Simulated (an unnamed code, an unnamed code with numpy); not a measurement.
# Band extrema and thermoelectric coefficients of In2O3, part 3 of 3

How do electrons and holes move in In2O3? Find the band edges, their curvature and the transport coefficients against doping.

unnamed code; DFT PBEsol, scalar-relativistic, plane waves, PAW; PAW set soft_1.

So far. Step 5 (Band mesh and path): The path shows an indirect gap of 1.11 eV (valence top between Γ and S0, conduction bottom at Γ). The least direct gap is 1.17 eV. Step 8 (Effective masses): The refined gap is 1.111 eV, 4 meV under the value on the ground-state mesh, which misses an extremum.

## Step 9: Transport from the interpolated bands

The bands are interpolated by star functions and summed on a fine mesh. With rigid bands and one relaxation time τ, the Seebeck coefficient is free of τ and the conductivities scale with it.

This step: DFT PBEsol, scalar-relativistic, plane waves, PAW; PAW set soft_1 (unnamed code with numpy post-processing).

This step gave:

```
hole density-of-states mass at 300 K     : 14.6 m_e, all valleys
electron density-of-states mass at 300 K : 0.155 m_e, all valleys; rough where light
gap used                                 : 1.111 eV
```

Rigid bands, constant relaxation time; rows that the mesh does not resolve are left out; y agrees with x. Transport, by row, the first 40 of 43 rows:

| T (K) | doping (cm^-3, + holes) | mu - E_VBM (eV) | S x (uV/K) | S z (uV/K) | sigma/tau x (1/(Ω m s)) | sigma/tau z (1/(Ω m s)) | kappa_e/tau x (W/(m K s)) | kappa_e/tau z (W/(m K s)) | S² sigma/tau x (W/(m K² s)) | S² sigma/tau z (W/(m K² s)) | R_H, B along z (cm³/C) | Lorenz number (1e-8 V²/K²) | conductivity mass (m_e) | minority/majority carriers | mean S with tau ~ 1/DOS (uV/K) |
| --- | --- | --- | --- | --- | --- | --- | --- | --- | --- | --- | --- | --- | --- | --- | --- |
| 300 | -3.00e20 | 1.875 | -13.8 | -13 | 3.06e19 | 3.02e19 | 2.26e14 | 2.19e14 | 5.85e9 | 5.12e9 | -0.0209 | 2.45 | 0.278 | 1.50e-31 | -4 |
| 300 | -1.00e20 | 1.533 | -25.9 | -24.8 | 1.28e19 | 1.26e19 | 9.32e13 | 9.06e13 | 8.56e9 | 7.77e9 | -0.0627 | 2.42 | 0.221 | 2.50e-25 | -10.4 |
| 300 | -3.00e19 | 1.318 | -51.5 | -50.2 | 4.53e18 | 4.52e18 | 3.16e13 | 3.14e13 | 1.20e10 | 1.14e10 | -0.208 | 2.32 | 0.187 | 3.40e-21 | -28.4 |
| 300 | -1.00e18 | 1.106 | -256.5 | -256.4 | 1.72e17 | 1.76e17 | 9.88e11 | 9.90e11 | 1.13e10 | 1.16e10 | -6.27 | 1.9 | 0.162 | 3.70e-16 | -199.5 |
| 300 | -1.00e17 | 1.041 | -449.9 | -450.3 | 1.74e16 | 1.77e16 | 9.72e10 | 9.72e10 | 3.51e9 | 3.59e9 | -62.7 | 1.85 | 0.161 | 4.50e-14 | -390.5 |
| 300 | 1.00e17 | 0.2468 | 995.7 | 996.9 | 7.71e14 | 1.15e15 | 3.25e9 | 5.28e9 | 7.64e8 | 1.14e9 | 53.2 | 1.46 | 3.15 | 4.60e-14 | 950.1 |
| 300 | 1.00e18 | 0.1873 | 797.2 | 798.5 | 7.71e15 | 1.15e16 | 3.25e10 | 5.28e10 | 4.90e9 | 7.31e9 | 5.32 | 1.46 | 3.15 | 4.60e-16 | 751.6 |
| 300 | 3.00e18 | 0.1589 | 702.6 | 703.8 | 2.31e16 | 3.44e16 | 9.74e10 | 1.58e11 | 1.14e10 | 1.70e10 | 1.77 | 1.46 | 3.15 | 5.10e-17 | 657 |
| 300 | 1.00e19 | 0.1277 | 598.9 | 600.1 | 7.70e16 | 1.14e17 | 3.25e11 | 5.28e11 | 2.76e10 | 4.12e10 | 0.532 | 1.46 | 3.15 | 4.60e-18 | 553.2 |
| 300 | 3.00e19 | 0.0992 | 504.3 | 505.6 | 2.31e17 | 3.43e17 | 9.74e11 | 1.58e12 | 5.87e10 | 8.77e10 | 0.177 | 1.46 | 3.15 | 5.10e-19 | 458.6 |
| 300 | 1.00e20 | 0.0675 | 400.9 | 402.3 | 7.66e17 | 1.14e18 | 3.25e12 | 5.28e12 | 1.23e11 | 1.84e11 | 0.053 | 1.47 | 3.17 | 4.50e-20 | 355 |
| 300 | 3.00e20 | 0.0377 | 307.3 | 309.1 | 2.27e18 | 3.36e18 | 9.77e12 | 1.59e13 | 2.14e11 | 3.21e11 | 0.0175 | 1.49 | 3.21 | 4.70e-21 | 260.8 |
| 300 | 1.00e21 | 0.0016 | 207.4 | 210.8 | 7.20e18 | 1.07e19 | 3.25e13 | 5.30e13 | 3.10e11 | 4.74e11 | 0.00508 | 1.57 | 3.37 | 3.50e-22 | 159.4 |
| 600 | -3.00e20 | 1.87 | -28.7 | -28.3 | 3.06e19 | 2.99e19 | 4.42e14 | 4.32e14 | 2.52e10 | 2.40e10 | -0.0209 | 2.41 | 0.279 | 2.60e-15 | -7.8 |
| 600 | -1.00e20 | 1.526 | -50.5 | -50.4 | 1.27e19 | 1.24e19 | 1.77e14 | 1.75e14 | 3.23e10 | 3.16e10 | -0.0627 | 2.33 | 0.224 | 6.20e-12 | -21.7 |
| 600 | -3.00e19 | 1.305 | -97.5 | -96.2 | 4.42e18 | 4.39e18 | 5.70e13 | 5.66e13 | 4.20e10 | 4.07e10 | -0.209 | 2.15 | 0.192 | 1.50e-9 | -57.3 |
| 600 | -1.00e19 | 1.187 | -164.8 | -163 | 1.57e18 | 1.58e18 | 1.87e13 | 1.87e13 | 4.27e10 | 4.20e10 | -0.627 | 1.98 | 0.179 | 4.30e-8 | -115.6 |
| 600 | -3.00e18 | 1.101 | -256.3 | -254.6 | 4.85e17 | 4.90e17 | 5.50e12 | 5.50e12 | 3.19e10 | 3.18e10 | -2.09 | 1.88 | 0.174 | 7.70e-7 | -200.8 |
| 600 | -1.00e18 | 1.036 | -347.1 | -345.5 | 1.63e17 | 1.65e17 | 1.82e12 | 1.82e12 | 1.96e10 | 1.97e10 | -6.28 | 1.85 | 0.172 | 8.00e-6 | -289 |
| 600 | -1.00e17 | 0.914 | -543.6 | -542 | 1.64e16 | 1.66e16 | 1.83e11 | 1.83e11 | 4.84e9 | 4.88e9 | -62.8 | 1.85 | 0.171 | 8.50e-4 | -484.3 |
| 600 | 1.00e17 | 0.5483 | 1023 | 1048 | 5.38e14 | 8.24e14 | 4.54e10 | 4.88e10 | 5.63e8 | 9.06e8 | -0.919 | 12.2 | 4.45 | 8.50e-4 | -966.8 |
| 600 | 1.00e18 | 0.4293 | 882.2 | 888.1 | 5.24e15 | 8.10e15 | 4.85e10 | 7.15e10 | 4.08e9 | 6.38e9 | 5.1 | 1.51 | 4.55 | 8.60e-6 | 704.5 |
| 600 | 3.00e18 | 0.3725 | 788 | 793.8 | 1.57e16 | 2.43e16 | 1.34e11 | 2.03e11 | 9.75e9 | 1.53e10 | 1.72 | 1.41 | 4.55 | 9.50e-7 | 739 |
| 600 | 1.00e19 | 0.3102 | 684.4 | 690.1 | 5.23e16 | 8.09e16 | 4.43e11 | 6.73e11 | 2.45e10 | 3.85e10 | 0.515 | 1.4 | 4.56 | 8.50e-8 | 645.4 |
| 600 | 3.00e19 | 0.2533 | 589.7 | 595.5 | 1.57e17 | 2.43e17 | 1.33e12 | 2.02e12 | 5.46e10 | 8.60e10 | 0.172 | 1.4 | 4.56 | 9.50e-9 | 551.7 |
| 600 | 1.00e20 | 0.1908 | 486.2 | 492 | 5.22e17 | 8.06e17 | 4.43e12 | 6.71e12 | 1.23e11 | 1.95e11 | 0.0514 | 1.4 | 4.57 | 8.50e-10 | 448.4 |
| 600 | 3.00e20 | 0.1331 | 392.1 | 397.9 | 1.55e18 | 2.40e18 | 1.33e13 | 2.01e13 | 2.39e11 | 3.80e11 | 0.017 | 1.41 | 4.61 | 9.30e-11 | 354.6 |
| 600 | 1.00e21 | 0.0678 | 290.3 | 296.2 | 5.03e18 | 7.82e18 | 4.41e13 | 6.64e13 | 4.24e11 | 6.86e11 | 0.00503 | 1.44 | 4.73 | 7.90e-12 | 254.2 |
| 900 | -3.00e20 | 1.862 | -43 | -42.3 | 3.03e19 | 2.97e19 | 6.45e14 | 6.29e14 | 5.61e10 | 5.30e10 | -0.0209 | 2.36 | 0.281 | 9.00e-10 | -12.3 |
| 900 | -1.00e20 | 1.514 | -75 | -74.7 | 1.24e19 | 1.22e19 | 2.50e14 | 2.47e14 | 6.99e10 | 6.82e10 | -0.063 | 2.24 | 0.228 | 2.40e-7 | -35.1 |
| 900 | -3.00e19 | 1.283 | -136.5 | -135.2 | 4.26e18 | 4.23e18 | 7.83e13 | 7.77e13 | 7.94e10 | 7.73e10 | -0.21 | 2.04 | 0.199 | 1.60e-5 | -86.7 |
| 900 | -1.00e19 | 1.149 | -213.6 | -211.8 | 1.50e18 | 1.50e18 | 2.60e13 | 2.59e13 | 6.84e10 | 6.73e10 | -0.63 | 1.92 | 0.188 | 2.70e-4 | -157.9 |
| 900 | -3.00e18 | 1.036 | -309.7 | -307.7 | 4.62e17 | 4.63e17 | 7.86e12 | 7.89e12 | 4.43e10 | 4.38e10 | -2.09 | 1.89 | 0.184 | 0.0038 | -251 |
| 900 | -1.00e18 | 0.948 | -398.1 | -395.4 | 1.60e17 | 1.61e17 | 3.01e12 | 3.20e12 | 2.53e10 | 2.51e10 | -6.08 | 2.13 | - | 0.034 | -339.6 |
| 900 | -1.00e17 | 0.8359 | -494.5 | -478.4 | 3.95e16 | 4.00e16 | 2.14e12 | 2.95e12 | 9.66e9 | 9.16e9 | -24.3 | 6.75 | - | 0.6 | -460.3 |
| 900 | 1.00e17 | 0.7965 | -493.7 | -455.3 | 2.45e16 | 2.52e16 | 2.81e12 | 4.07e12 | 5.98e9 | 5.23e9 | -38 | 14.5 | - | 0.6 | -513.7 |
| 900 | 1.00e18 | 0.6867 | 17.6 | 196.2 | 1.01e16 | 1.27e16 | 6.00e12 | 7.51e12 | 3150000 | 4.87e8 | -53.5 | 65.8 | - | 0.036 | -675.6 |
| 900 | 3.00e18 | 0.6039 | 622.4 | 691.6 | 1.48e16 | 2.20e16 | 4.21e12 | 4.47e12 | 5.73e9 | 1.05e10 | -7.58 | 27.7 | 4.93 | 0.0042 | -722.2 |
| 900 | 1.00e19 | 0.5108 | 712 | 718.6 | 4.32e16 | 6.72e16 | 1.93e12 | 2.12e12 | 2.19e10 | 3.47e10 | 0.161 | 4.33 | 5.51 | 3.80e-4 | -448.9 |
| 900 | 3.00e19 | 0.4256 | 637.1 | 636.7 | 1.28e17 | 2.00e17 | 2.10e12 | 2.65e12 | 5.19e10 | 8.11e10 | 0.15 | 1.67 | 5.57 | 4.30e-5 | 251 |

Mean of the diagonal. Table of Seebeck coefficient by p-type doping:

| p-type doping (cm^-3) | 300 K (μV/K) | 600 K (μV/K) | 900 K (μV/K) |
| --- | --- | --- | --- |
| 1.0e17 | 996 | 1031 | -481 |
| 1.0e18 | 798 | 884 | 77.1 |
| 3.0e18 | 703 | 790 | 646 |
| 1.0e19 | 599 | 686 | 714 |
| 3.0e19 | 505 | 592 | 637 |
| 1.0e20 | 401 | 488 | 535 |
| 3.0e20 | 308 | 394 | 441 |
| 1.0e21 | 209 | 292 | 338 |

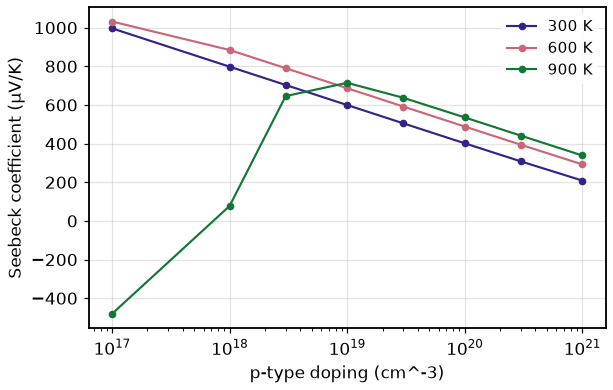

Seebeck coefficient, plotted against p-type doping.

The density of states has structure finer than the step of the table below, so its rows give means over 0.25 eV, whole bins alone (the curve runs from -1.5 to 2.6 eV). Peaks (eV: height): -1.140: 12.8, -0.440: 13.8, -0.140: 29.1.

Density of states against energy, zero at the valence-band maximum; means over each step:

| energy (eV) | density of states (states/eV/cell) |
| --- | --- |
| -1.25 | 9.02 |
| -1.00 | 8.85 |
| -0.75 | 9.41 |
| -0.50 | 10.9 |
| -0.25 | 16.9 |
| 0.00 | 6.12 |
| 0.25 | 0 |
| 0.50 | 0 |
| 0.75 | 0 |
| 1.00 | 3.3e-4 |
| 1.25 | 0.0218 |
| 1.50 | 0.0501 |
| 1.75 | 0.0804 |
| 2.00 | 0.115 |
| 2.25 | 0.156 |

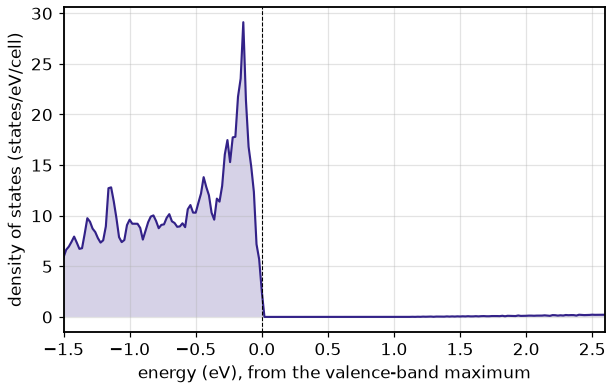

Density of states, plotted against energy.

The hot, lightly doped rows show conduction by both carriers. Its onset is set by the gap, which a semilocal level does not get right.

Settings: bands on 12×12×12 points, 1094 star functions (5 a point), sums on 70×70×70; no shift of the gap.

The thermal density-of-states mass of electrons, 0.15 mₑ, agrees with 0.15 mₑ from the curvature and the valley count.

## Step 10: Summary of results

```
gap                                                      : 1.111 eV, indirect
valence-band maximum                                     : k = (0.03, 0.03, 0.32)
conduction-band minimum                                  : Γ
electron masses (mₑ)                                     : 0.15, 0.152, 0.152
hole masses (mₑ)                                         : 1.58, 3.66, 28.4
hole valleys                                             : 6
Seebeck coefficient at 300 K, p-type 1e19 cm⁻³ (x, y, z) : 599, 599, 600 µV/K
```

What this shows: In2O3 has an indirect gap of 1.11 eV at this level, from k = (0.03, 0.03, 0.32) to Γ, with conductivity masses of 0.15 mₑ (from the curvature) for electrons and 3.2 mₑ for holes. The conduction valley is nearly isotropic. At 1e20 cm⁻³ and 300 K the power factor over τ is larger for holes, by a factor of 17; equal relaxation times are assumed, which favours heavy bands. At low doping and high temperature, carriers excited across this gap cut the Seebeck coefficient and raise the Lorenz number. Between 1e17 and 1e18 cm⁻³ the Seebeck coefficient of holes falls by 198 µV/K, the (k/e) ln 10 = 198 µV/K a decade of a non-degenerate gas. At 300 K and 1e18 cm⁻³ the holes give a Lorenz number of 1.46e-8 V²/K², against 1.86e-8 for one parabolic band: bands that are flat along one direction or narrow against kT pull it down (1.49e-8 in two dimensions). Semilocal functionals usually give gaps that are too small, and light masses that are too light along with them. Spin–orbit coupling is left out, which can shift and split bands of the heavier elements. A valley off the symmetry points is so flat that its masses mean little at room temperature. The PAW files were made for PBE, whichever functional acts on the valence electrons.

Computed beside measured:

```
                 quantity  measured           PBEsol
band gap (least gap) (eV)      3.08  1.11 (-1.97 eV)
```

Measured values from pmc:11650617 (2024).

Verdict: The band gap is off by -1.97 eV. Local and semilocal functionals usually give gaps below the measured ones. An optical gap can lie under the band gap by the exciton's binding. Spin-orbit coupling, left out here, can change the gap with such heavy elements. Zero-point and thermal motion shift the measured gap.

Wall times in the study that this comes from, which may hold more runs than are used here (unnamed code, PBEsol, In2O3, 10 atoms, k-mesh 6×6×6, cutoff 600 eV), all on 4 threads of Arm Neoverse V2, shared host:

| run | dense mesh | runs | wall time |
| --- | --- | --- | --- |
| SCF | – | 1 | 4.9 s |
| cell relaxation | – | 2 | 13 to 24 s each |
| SCF, dense-mesh levels and bands, from a saved state | 12×12×12 | 1 | 26 s |
| SCF and states at listed k-points, from a saved state | – | 3 | 7.4 to 20 s each |

Each time is that of one step. Some steps read the files of earlier runs, which need not all be listed here.

[Launcher and loader lines and one remark on files are left out of these logs.]

[Logs are printed without paths, hosts, clocks, repeated set-up lines and the standing remarks that a program may print on its own settings, such as how far it seeks lower states.]

[Hosts, paths, dates, database ids (printed as entryN), source tags and the programs' standing remarks are cut or masked in the printed files.]
